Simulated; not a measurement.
# MgB2C2 (Pnnm): Sn_C, q = +1

One charge state (+1) of a substitutional impurity in MgB2C2 (Pnnm), run in a cell of 80 host atoms with 1 C taken out and 1 Sn put in.

Method: plane-wave PAW DFT, PBEsol; relaxation and single points of a defect supercell at fixed charge in a uniform background.

## Step 1: Starting point

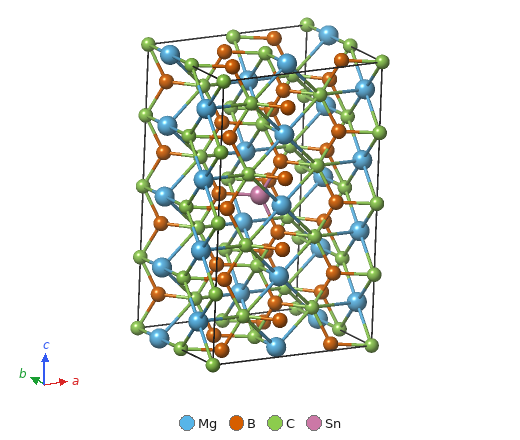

The cell as given, slightly off an axis (magnesium blue, boron orange, carbon green, tin pink). Some periodic images of atoms are drawn too.

The cell holds 80 atoms: 16 Mg, 32 B, 31 C and 1 Sn. Cell: a = 8.529 Å, b = 8.529 Å, c = 11.064 Å, α = 90.0°, β = 90.0°, γ = 65.6°. It derives from MgB2C2 (space group Pnnm). Nearest the centre at fractional (0.497, 0.282, 0.625): Sn55 at 0.00 Å, B45 at 1.57 Å, B72 at 1.59 Å, B52 at 1.59 Å, Mg64 at 2.33 Å, Mg44 at 2.33 Å, Mg42 at 2.39 Å, C78 at 2.72 Å. The cell carries charge +1.

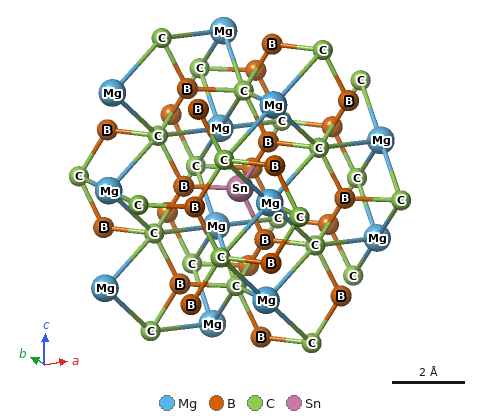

The atoms within 5 Å of the centre.

As a file:

```xyz
80
Lattice="4.6170 7.1710 0.0000 -4.6170 7.1710 0.0000 0.0000 0.0000 11.0636" Properties=species:S:1:pos:R:3 pbc="T T T"
Mg   -2.3085    3.5855    1.3829
Mg    2.3085    3.5855    1.3829
Mg    0.0000    0.0000    0.0000
Mg    0.0000    7.1710    0.0000
B    -0.5350    5.2320    1.3829
B    -0.5350   12.4030    1.3829
B     0.5350    1.9390    1.3829
B     0.5350    9.1100    1.3829
B    -1.7735    8.8175    0.0000
B     2.8435    8.8175    0.0000
B    -2.8435    5.5245    0.0000
B     1.7735    5.5245    0.0000
C    -0.9958    1.5835    1.3829
C    -0.9958    8.7545    1.3829
C     0.9958    5.5875    1.3829
C     0.9958   12.7585    1.3829
C    -1.3128    5.1690    0.0000
C     3.3043    5.1690    0.0000
C    -3.3043    9.1730    0.0000
C     1.3128    9.1730    0.0000
Mg   -2.3085    3.5855    4.1488
Mg    2.3085    3.5855    4.1488
Mg    0.0000    0.0000    2.7659
Mg    0.0000    7.1710    2.7659
B    -0.5350    5.2320    4.1488
B    -0.5350   12.4030    4.1488
B     0.5350    1.9390    4.1488
B     0.5350    9.1100    4.1488
B    -1.7735    8.8175    2.7659
B     2.8435    8.8175    2.7659
B    -2.8435    5.5245    2.7659
B     1.7735    5.5245    2.7659
C    -0.9958    1.5835    4.1488
C    -0.9958    8.7545    4.1488
C     0.9958    5.5875    4.1488
C     0.9958   12.7585    4.1488
C    -1.3128    5.1690    2.7659
C     3.3043    5.1690    2.7659
C    -3.3043    9.1730    2.7659
C     1.3128    9.1730    2.7659
Mg   -2.3085    3.5855    6.9147
Mg    2.3085    3.5855    6.9147
Mg    0.0000    0.0000    5.5318
Mg    0.0000    7.1710    5.5318
B    -0.5350    5.2320    6.9147
B    -0.5350   12.4030    6.9147
B     0.5350    1.9390    6.9147
B     0.5350    9.1100    6.9147
B    -1.7735    8.8175    5.5318
B     2.8435    8.8175    5.5318
B    -2.8435    5.5245    5.5318
B     1.7735    5.5245    5.5318
C    -0.9958    1.5835    6.9147
C    -0.9958    8.7545    6.9147
Sn    0.9958    5.5875    6.9147
C     0.9958   12.7585    6.9147
C    -1.3128    5.1690    5.5318
C     3.3043    5.1690    5.5318
C    -3.3043    9.1730    5.5318
C     1.3128    9.1730    5.5318
Mg   -2.3085    3.5855    9.6806
Mg    2.3085    3.5855    9.6806
Mg    0.0000    0.0000    8.2977
Mg    0.0000    7.1710    8.2977
B    -0.5350    5.2320    9.6806
B    -0.5350   12.4030    9.6806
B     0.5350    1.9390    9.6806
B     0.5350    9.1100    9.6806
B    -1.7735    8.8175    8.2977
B     2.8435    8.8175    8.2977
B    -2.8435    5.5245    8.2977
B     1.7735    5.5245    8.2977
C    -0.9958    1.5835    9.6806
C    -0.9958    8.7545    9.6806
C     0.9958    5.5875    9.6806
C     0.9958   12.7585    9.6806
C    -1.3128    5.1690    8.2977
C     3.3043    5.1690    8.2977
C    -3.3043    9.1730    8.2977
C     1.3128    9.1730    8.2977
```

Known beforehand: the electronic dielectric constant, (10.49, 6.47, 9.37), and the static one, (15.98, 10.31, 13.23), computed on the host (DFPT, PBEsol).

The cell's shortest repeat is 8.5 Å.

The total moment is held at 1 μB.

## Step 2: Relaxation, PBEsol

The atoms start from small random displacements, which break the site symmetry. Forces are taken at one point at (¼, ¼, ¼). The cell holds 1 electron fewer than the neutral one, with a uniform background that keeps it neutral on the whole. The electron count is odd, so at least one spin is unpaired; this run locks the moment at 1 μB.

qp1_M1.relax/input.yaml

```yaml
crystal:
  lattice:
    - [4.61704894, 7.17101119, 0.0]
    - [-4.61704894, 7.17101119, 0.0]
    - [0.0, 0.0, 2.76589616]
  atoms:
    - { symbol: Mg, position: [0.0, 0.5, 0.5] }
    - { symbol: Mg, position: [0.5, 0.0, 0.5] }
    - { symbol: Mg, position: [0.0, 0.0, 0.0] }
    - { symbol: Mg, position: [0.5, 0.5, 0.0] }
    - { symbol: B, position: [0.30686491, 0.42274144, 0.5] }
    - { symbol: B, position: [0.80686491, 0.92274144, 0.5] }
    - { symbol: B, position: [0.19313509, 0.07725856, 0.5] }
    - { symbol: B, position: [0.69313509, 0.57725856, 0.5] }
    - { symbol: B, position: [0.42274144, 0.80686491, 0.0] }
    - { symbol: B, position: [0.92274144, 0.30686491, 0.0] }
    - { symbol: B, position: [0.07725856, 0.69313509, 0.0] }
    - { symbol: B, position: [0.57725856, 0.19313509, 0.0] }
    - { symbol: C, position: [0.00257364, 0.21824658, 0.5] }
    - { symbol: C, position: [0.50257364, 0.71824658, 0.5] }
    - { symbol: C, position: [0.49742636, 0.28175342, 0.5] }
    - { symbol: C, position: [0.99742636, 0.78175342, 0.5] }
    - { symbol: C, position: [0.21824658, 0.50257364, 0.0] }
    - { symbol: C, position: [0.71824658, 0.00257364, 0.0] }
    - { symbol: C, position: [0.28175342, 0.99742636, 0.0] }
    - { symbol: C, position: [0.78175342, 0.49742636, 0.0] }
  supercell: [1, 1, 4]
  defects: [{ substitution: { at: 54, symbol: Sn } }]
total_charge: 1
basis:
  ecutwfc: 420
  xc_grid: 2
hamiltonian:
  xc: pbesol
kpoints:
  mp_grid: { grid: [1, 1, 1], shift: [0.25, 0.25, 0.25] }
magnetization:
  spin_polarized: true
  initial_magnetization: 1
  spin_locking: { lock_magnetization: hard }
scf:
  occupations: { method: fixed }
  max_iter: 80
output:
  forces: true
  charged_corrections:
    epsilon: [10.49, 6.47, 9.37]
    static_epsilon: [15.98, 10.31, 13.23]
relax:
  f_tol: 0.02
  max_steps: 80
  random_displacement: { seed: 2796 }
checkpoint:
  write: "../qp1_M1.relax.run"
  compress: false
  write_wavefunctions: true
  write_every: 100000
```

Launch:

```bash
$ dft run input.yaml --threads 2 --pin off --max-ram 3768MiB --backend cpu --events-out ev --progress --plain --runs-dir out
```

Numbers of over 12 decimals in the logs are rounded to 6 here.

The program printed:

```text
[... repeated set-up lines and file paths are left out, and long positions are rounded to six places ...]
Engine: dft, aarch64-unknown-linux-gnu
Pseudopotentials: kind: paw
Pseudopotential: Mg, paw, valence charge 10, recommended cutoff 420 eV (normal), Mg.paw
Pseudopotential: B, paw, valence charge 3, recommended cutoff 420 eV (normal), B.paw
Pseudopotential: C, paw, valence charge 4, recommended cutoff 420 eV (normal), C.paw
Pseudopotential: Sn, paw, valence charge 14, recommended cutoff 420 eV (normal), Sn.paw
Functional definition: PBEsol
  exchange = pbesol_x
  correlation = pbesol_c
Crystal: 80 atoms, lattice volume = 732.606 Å³
Basis set: ecut = 420 eV, 14317 PW (Γ), exchange–correlation on 120×120×150 points (8 copies of the dense FFT grid, shifted against one another)
Bands: 277, of which v1, the nominal top of the filled ones, is band 197 counted from 1 (196 counted from 0)
Symmetry: 1 space group operations
k-points: 1
Non-local potential: Mg, projectors of the file, l = 0: 3, l = 1: 2, l = 2: 1
Non-local potential: B, projectors of the file, l = 0: 2, l = 1: 2, l = 2: 1
Non-local potential: C, projectors of the file, l = 0: 2, l = 1: 2, l = 2: 1
Non-local potential: Sn, projectors of the file, l = 0: 2, l = 1: 2, l = 2: 2, l = 3: 2
PAW form: soft (Blöchl's): semilocal exchange-correlation on the pseudo side does not see the compensation charge
PAW frozen core: Mg, regenerated for the run's functional, and the local potential with it (the file was generated under x = pbe(κ = 0.804, μ = 0.219515), c = pbe(β = 0.066725))
PAW frozen core: B, regenerated for the run's functional, and the local potential with it (the file was generated under x = pbe(κ = 0.804, μ = 0.219515), c = pbe(β = 0.066725))
PAW frozen core: C, regenerated for the run's functional, and the local potential with it (the file was generated under x = pbe(κ = 0.804, μ = 0.219515), c = pbe(β = 0.066725))
PAW frozen core: Sn, regenerated for the run's functional, and the local potential with it (the file was generated under x = pbe(κ = 0.804, μ = 0.219515), c = pbe(β = 0.066725))
PAW one-centre angular grid: Mg, 110 points (default); XC on 64 Gauss nodes
PAW one-centre angular grid: B, 110 points (default); XC on 64 Gauss nodes
PAW one-centre angular grid: C, 110 points (default); XC on 64 Gauss nodes
PAW one-centre angular grid: Sn, 590 points (default); XC on 64 Gauss nodes
Initial density: superposition of atomic densities (chi_scale 0.1, normalization cell, long waves kept (reshape's long-wave potential 0.16 eV rms))
Starting moments: Σ|m| = 1 μB on 80 of 80 sites
Initial wavefunctions: pseudopotential atomic-orbital guess
Functional: x = pbesol(κ = 0.804, μ = 0.123457), c = pbesol(β = 0.046)
SCF iter   1: F=—  HF=-49104.397759 eV  |F-HF|=—  |Δ(HF+E_count)|=         —  Δρ=5.67e-2 (↑5.64e-2 ↓5.67e-2)  dr2=1.14e2  dr2_m=3.42e-2  M=1.000 μB ∫|m|=1.002 μB  β_m=0.30  ethr=3.10e-3  ⟨swp⟩=5.0  Hψ=1906  notcnv=0  defer=156
preconditioner: auto → Resta (q_TF=auto, 2.459 Å⁻¹)  ε∞=3.7  [insulator: Δε(μ)=0.148 eV  Ē_g=13.353 eV  n_scr=194 (ndim 8)  ℏωp=22.1 eV  f_vac=0.000  ε∞_Penn≈3.7]
spin=Collinear: Resta preconditioning applied to the charge; magnetization (m = ρ↑ − ρ↓) channel mixes plain (no charge-response kernel on spin).
SCF iter   2: F=—  HF=-49082.254506 eV  |F-HF|=—  |Δ(HF+E_count)|=    2.21e1  Δρ=3.66e-2 (↑3.66e-2 ↓3.60e-2)  dr2=4.65e1  dr2_m=1.66e-2  M=1.000 μB ∫|m|=1.015 μB  β_m=0.55  ethr=3.10e-3  ⟨swp⟩=3.0  Hψ=838  notcnv=0  defer=154
SCF iter   3: F=—  HF=-49066.260529 eV  |F-HF|=—  |Δ(HF+E_count)|=    1.60e1  Δρ=8.18e-3 (↑7.22e-3 ↓8.18e-3)  dr2=3.04e0  dr2_m=8.92e-3  M=1.000 μB ∫|m|=1.085 μB  β_m=0.60  ethr=3.10e-3  ⟨swp⟩=4.0  Hψ=712  notcnv=0  defer=155
SCF iter   4: F=—  HF=-49065.594913 eV  |F-HF|=—  |Δ(HF+E_count)|=   6.66e-1  Δρ=2.75e-3 (↑2.62e-3 ↓2.75e-3)  dr2=3.95e-1  dr2_m=1.75e-3  M=1.000 μB ∫|m|=1.090 μB  β_m=0.64  ethr=7.73e-4  ⟨swp⟩=3.0  Hψ=739  notcnv=0  defer=157
SCF iter   5: F=—  HF=-49065.541614 eV  |F-HF|=—  |Δ(HF+E_count)|=   5.33e-2  Δρ=1.11e-3 (↑1.11e-3 ↓1.11e-3)  dr2=5.58e-2  dr2_m=2.38e-4  M=1.000 μB ∫|m|=1.082 μB  β_m=0.76  ethr=1.01e-4  ⟨swp⟩=3.5  Hψ=583  notcnv=0  defer=157
SCF iter   6: F=—  HF=-49065.544802 eV  |F-HF|=—  |Δ(HF+E_count)|=   3.19e-3  Δρ=4.31e-4 (↑4.05e-4 ↓4.31e-4)  dr2=1.13e-2  dr2_m=1.41e-5  M=1.000 μB ∫|m|=1.083 μB  β_m=0.75  ethr=1.42e-5  ⟨swp⟩=3.5  Hψ=675  notcnv=0  defer=157
SCF iter   7: F=—  HF=-49065.545385 eV  |F-HF|=—  |Δ(HF+E_count)|=   5.83e-4  Δρ=1.50e-4 (↑1.44e-4 ↓1.50e-4)  dr2=8.03e-4  dr2_m=1.31e-6  M=1.000 μB ∫|m|=1.085 μB  β_m=0.85  ethr=2.88e-6  ⟨swp⟩=3.0  Hψ=656  notcnv=0  defer=157
SCF iter   8: F=—  HF=-49065.545764 eV  |F-HF|=—  |Δ(HF+E_count)|=   3.79e-4  Δρ=5.87e-5 (↑5.11e-5 ↓5.87e-5)  dr2=2.73e-4  dr2_m=6.08e-7  M=1.000 μB ∫|m|=1.085 μB  β_m=0.77  ethr=2.04e-7  ⟨swp⟩=2.0  Hψ=733  notcnv=0  defer=153
SCF iter   9: F=—  HF=-49065.545758 eV  |F-HF|=—  |Δ(HF+E_count)|=   6.47e-6  Δρ=1.71e-5 (↑1.65e-5 ↓1.71e-5)  dr2=1.73e-5  dr2_m=6.68e-8  M=1.000 μB ∫|m|=1.085 μB  β_m=0.76  ethr=6.94e-8  ⟨swp⟩=3.0  Hψ=585  notcnv=0  defer=155
SCF iter  10: F=-49065.545761 eV  HF=-49065.545761 eV  |F-HF|=8.35e-9  |Δ(HF+E_count)|=   2.98e-6  Δρ=6.07e-6 (↑5.91e-6 ↓6.07e-6)  dr2=1.33e-6  dr2_m=9.97e-9  M=1.000 μB ∫|m|=1.085 μB  ethr=2.54e-9  ⟨swp⟩=4.5  Hψ=1383  notcnv=0
SCF 1 converged in 10 iterations: F = -49065.545761 eV  dr2 = 1.33e-6
  greatest PAW one-centre occupation: 1.000 electrons in one spin orbital (limit 2), on the Mg atom at site 63 (counted from 0), in its partial waves of l = 0
relax step   1: F+E_penalty+E_count = -49065.54576080 eV  Δ(F+E_penalty+E_count) = +0.000e0 eV  max|allowed force component| = 2.963e1 eV/Å  Δτ_max = 0.0000 Å  (10 SCF iters, dr2 threshold 1.00e-5 eV, accepted)
[... the SCF cycles and remarks between the steps are left out from here to the last step ...]
relax step   2: F+E_penalty+E_count = -49079.86480507 eV  Δ(F+E_penalty+E_count) = -1.432e1 eV  max|allowed force component| = 1.150e1 eV/Å  Δτ_max = 0.1949 Å  (6 SCF iters, dr2 threshold 1.00e-4 eV, accepted)
relax step   3: F+E_penalty+E_count = -49086.54872129 eV  Δ(F+E_penalty+E_count) = -6.684e0 eV  max|allowed force component| = 2.547e0 eV/Å  Δτ_max = 0.1938 Å  (7 SCF iters, dr2 threshold 1.00e-4 eV, accepted)
relax step   4: F+E_penalty+E_count = -49087.19299169 eV  Δ(F+E_penalty+E_count) = -6.443e-1 eV  max|allowed force component| = 1.095e0 eV/Å  Δτ_max = 0.2000 Å  (6 SCF iters, dr2 threshold 1.00e-4 eV, accepted)
relax step   5: F+E_penalty+E_count = -49087.52623623 eV  Δ(F+E_penalty+E_count) = -3.332e-1 eV  max|allowed force component| = 1.051e0 eV/Å  Δτ_max = 0.2000 Å  (6 SCF iters, dr2 threshold 7.49e-5 eV, accepted)
relax step   6: F+E_penalty+E_count = -49087.83516453 eV  Δ(F+E_penalty+E_count) = -3.089e-1 eV  max|allowed force component| = 7.933e-1 eV/Å  Δτ_max = 0.1943 Å  (6 SCF iters, dr2 threshold 1.00e-4 eV, accepted)
relax step   7: F+E_penalty+E_count = -49088.17279219 eV  Δ(F+E_penalty+E_count) = -3.376e-1 eV  max|allowed force component| = 7.029e-1 eV/Å  Δτ_max = 0.1950 Å  (7 SCF iters, dr2 threshold 1.00e-4 eV, accepted)
relax step   8: F+E_penalty+E_count = -49088.52592687 eV  Δ(F+E_penalty+E_count) = -3.531e-1 eV  max|allowed force component| = 5.773e-1 eV/Å  Δτ_max = 0.1953 Å  (7 SCF iters, dr2 threshold 1.00e-4 eV, accepted)
relax step   9: F+E_penalty+E_count = -49088.63117346 eV  Δ(F+E_penalty+E_count) = -1.052e-1 eV  max|allowed force component| = 6.288e-1 eV/Å  Δτ_max = 0.1834 Å  (6 SCF iters, dr2 threshold 1.00e-4 eV, accepted)
relax step  10: F+E_penalty+E_count = -49088.71533656 eV  Δ(F+E_penalty+E_count) = -8.416e-2 eV  max|allowed force component| = 2.514e-1 eV/Å  Δτ_max = 0.0598 Å  (5 SCF iters, dr2 threshold 1.00e-4 eV, accepted)
relax step  11: F+E_penalty+E_count = -49088.69880499 eV  Δ(F+E_penalty+E_count) = +1.653e-2 eV  max|allowed force component| = 3.144e-1 eV/Å  Δτ_max = 0.2000 Å  (7 SCF iters, dr2 threshold 1.01e-5 eV, rejected (line search))
relax step  12: F+E_penalty+E_count = -49088.75722363 eV  Δ(F+E_penalty+E_count) = -4.189e-2 eV  max|allowed force component| = 8.194e-2 eV/Å  Δτ_max = 0.0980 Å  (9 SCF iters, accepted)
relax step  13: F+E_penalty+E_count = -49088.75891589 eV  Δ(F+E_penalty+E_count) = -1.692e-3 eV  max|allowed force component| = 6.860e-2 eV/Å  Δτ_max = 0.0254 Å  (7 SCF iters, dr2 threshold 7.13e-7 eV, accepted)
relax step  14: F+E_penalty+E_count = -49088.75970275 eV  Δ(F+E_penalty+E_count) = -7.869e-4 eV  max|allowed force component| = 1.539e-2 eV/Å  Δτ_max = 0.0085 Å  (5 SCF iters, dr2 threshold 5.00e-7 eV, accepted)
iter 1 solved again at ethr=4.00e-11 eV; its pass at ethr=3.10e-3 eV (dr2=1.57e-7 eV) is discarded
SCF iter   1: F=—  HF=-49088.759703 eV  |F-HF|=—  |Δ(HF+E_count)|=         —  Δρ=1.90e-6 (↑1.76e-6 ↓1.90e-6)  dr2=1.57e-7  dr2_m=1.18e-9  M=1.000 μB ∫|m|=1.086 μB  β_m=0.30  ethr=4.00e-11  ⟨swp⟩=1.0  Hψ=1258  notcnv=0  defer=144
iter 2 did not close the SCF: its close was put off for a magnetic moment that had not settled (scf_convergence_deferred on its scf_iter line)
SCF iter   2: F=-49088.759703 eV  HF=-49088.759703 eV  |F-HF|=3.51e-9  |Δ(HF+E_count)|=  9.09e-10  Δρ=1.32e-6 (↑1.31e-6 ↓1.32e-6)  dr2=5.86e-8  dr2_m=4.63e-10  M=1.000 μB ∫|m|=1.086 μB  β_m=0.55  ethr=2.54e-11  ⟨swp⟩=2.0  Hψ=1140  notcnv=0
SCF iter   3: F=-49088.759703 eV  HF=-49088.759703 eV  |F-HF|=9.17e-10  |Δ(HF+E_count)|=   1.16e-8  Δρ=5.59e-7 (↑5.40e-7 ↓5.59e-7)  dr2=1.24e-8  dr2_m=8.50e-11  M=1.000 μB ∫|m|=1.086 μB  ethr=1.49e-11  ⟨swp⟩=2.0  Hψ=1255  notcnv=0
SCF 15 converged in 3 iterations: F = -49088.759703 eV  dr2 = 1.24e-8
relax step  15: F+E_penalty+E_count = -49088.75970281 eV  Δ(F+E_penalty+E_count) = -6.695e-8 eV  max|allowed force component| = 1.542e-2 eV/Å  Δτ_max = 0.0000 Å  (3 SCF iters, accepted)
NSCF: frozen V_eff on 1 k-points
the band table was solved once a step of the walk had ended and its energy, with any forces and stress, was formed, with the checks that follow a solve (2547 applications of the Hamiltonian). They found nothing against the state; [...]
SCF converged after 3 iterations
Magnetization: 1.0000 μB (197.0000 up, 196.0000 down)
Absolute magnetization: 1.0894 μB (∫|ρ↑−ρ↓|, with the PAW one-centre terms)
Spin contamination: 0.0020 ħ² per cell (⟨S²⟩ above its minimum at these occupations)
Per-site moments (μB) at R_I (Å): [(0.000888793, 0.957801), (0.00115372, 0.957730), (0.00057024, 0.955887), [... 77 left out ...]
Free energy (F): -49088.759703 eV
Harris-Foulkes:  -49088.759703 eV  (|F-HF|=9.17e-10)
Internal energy: -49088.759703 eV  (E = F + TS)
E sigma→0 (E₀):  -49088.759703 eV
Fermi energy:    8.728641 (↑ 8.728641, ↓ 8.553862) eV
--- Per-component energies (eV) ---
  E_band       = -4825.311749
  E_kinetic    = 5795.449389
  E_local      = -30402.661458  (includes V_loc(G=0)·N_el)
  E_nonlocal   = 2715.679041
  E_hartree    = 10953.037669
  E_xc         = -3364.320608
  E_vxc        = -3782.284240  (∫ρ·V_xc dr)
  E_paw        = -13924.394993  (= ΣΔE_a)
  E_vpaw       = -1057.570359  (= ΣTr[D̂ρ^β])
  E_aug_tail   = 0.000116  (compensation charges beyond the density's cutoff)
  E_ewald      = -20863.900360
  E_core_change = 2.351502  (= ΣΔE_core)
  E_smearing   = -0.000000  (= −TS)
  E_closure    = -0.000000  (closes the sum)
  E_deformation_potential = 17.035987  (in the stress; not in F)
  Σ components = -49088.759703   (vs F -49088.759703, Δ=0.00e0)
--- Forces (eV/Å), atoms counted from 1 ---
  atom   1  Mg    -0.00224820    -0.00092090     0.00043109
  atom   2  Mg     0.00295530    -0.00103157    -0.00085521
  [... 39 atoms left out ...]
  atom  42  Mg     0.00249859    -0.00150319     0.00108548
  [... 1 atom left out ...]
  atom  44  Mg     0.01541897    -0.00083880     0.00351129
  atom  45  B     -0.00332257    -0.00392538    -0.00190255
  [... 6 atoms left out ...]
  atom  52  B     -0.00932179    -0.00257498    -0.00507271
  [... 2 atoms left out ...]
  atom  55  Sn    -0.01060694     0.01407903     0.00134686
  [... 1 atom left out ...]
  atom  57  C     -0.00017253     0.00296458    -0.00283690
  [... 6 atoms left out ...]
  atom  64  Mg     0.00566095    -0.00250887    -0.00906898
  [... 7 atoms left out ...]
  atom  72  B     -0.00810184    -0.00055925     0.00043656
  [... 4 atoms left out ...]
  atom  77  C      0.00206164     0.00228692     0.00436313
  atom  78  C      0.00659294    -0.00197026    -0.00074327
  [... 2 atoms left out ...]
  max |Σ_I F_I| component: 1.83e-5 eV/Å
--- Charged-cell corrections in eV (Makov–Payne, q = +1.000 e, ε = [15.980, 10.310, 13.230]) ---
  F (periodic)     = -49088.759703  (uncorrected; the corrections below are reported, never added to it)
  E_corr1          = +0.170678  (monopole, q²α_M/2ε̄L, of the cell on which ε is isotropic)
  F Makov-Payne    = -49088.589025  (F + E_corr1; no measured alignment; for a localised charge, not one spread in a band: unchecked)
  no potential alignment in this run, which stands beside a crystal: run the host's input off dft write-host-input, and read the two finished runs by dft place-levels (neither reads a slab, a wire or a sheet, whose cell leaves a vacuum)
--- Band table (eV) ---
  k-point 0 ↑: bands = ["-66.5157", "-66.4907", "-66.4782", "-66.4723", [... 269 left out ...] "17.5818", "17.6122", "17.6952", "17.7477"]
  k-point 0 ↓: bands = ["-66.5154", "-66.4902", "-66.4768", "-66.4719", [... 269 left out ...] "17.5973", "17.6272", "17.7167", "17.7675"]
--- Relaxed structure (15 steps of the walk, 14 accepted, 0 SCFs on fresh bases) ---
  F+E_penalty+E_count = -49088.75970281 eV   max|allowed force component| = 1.542e-2 eV/Å
  atoms:
    - { symbol: Mg, position: [-0.000293, 0.493587, 0.124454] }
    - { symbol: Mg, position: [0.500794, -0.007788, 0.124836] }
    [... 39 atoms left out ...]
    - { symbol: Mg, position: [0.484481, 0.037534, 0.624871] }
    [... 1 atom left out ...]
    - { symbol: Mg, position: [0.419738, 0.576689, 0.493037] }
    - { symbol: B, position: [0.309615, 0.407906, 0.623977] }
    [... 6 atoms left out ...]
    - { symbol: B, position: [0.608971, 0.167976, 0.475196] }
    [... 2 atoms left out ...]
    - { symbol: Sn, position: [0.626381, 0.318717, 0.627657] }
    [... 1 atom left out ...]
    - { symbol: C, position: [0.220646, 0.483504, 0.498796] }
    [... 6 atoms left out ...]
    - { symbol: Mg, position: [0.411336, 0.582738, 0.755269] }
    [... 7 atoms left out ...]
    - { symbol: B, position: [0.614984, 0.164982, 0.777238] }
    [... 4 atoms left out ...]
    - { symbol: C, position: [0.219854, 0.481155, 0.750092] }
    - { symbol: C, position: [0.727043, -0.023504, 0.751601] }
    [... 2 atoms left out ...]
```

Run time: 8.7 min. Hardware: 2 threads of Arm Neoverse V1, shared host; peak memory 2.4 GiB.

(Part 1 of 3 ends here.)

[Logs are printed without paths, hosts, clocks, repeated set-up lines and the standing remarks that a program may print on its own settings, such as how far it seeks lower states.]

[Hosts, paths, dates, database ids (printed as entryN), source tags and the programs' standing remarks are cut or masked in the printed files.]

[A defect's name tells the site on which it was built; relaxed atoms can leave that site.]

[For some hosts the program warned that the k-mesh of the response run may be too coarse for force constants and the static dielectric constant; such warnings are not shown here.]
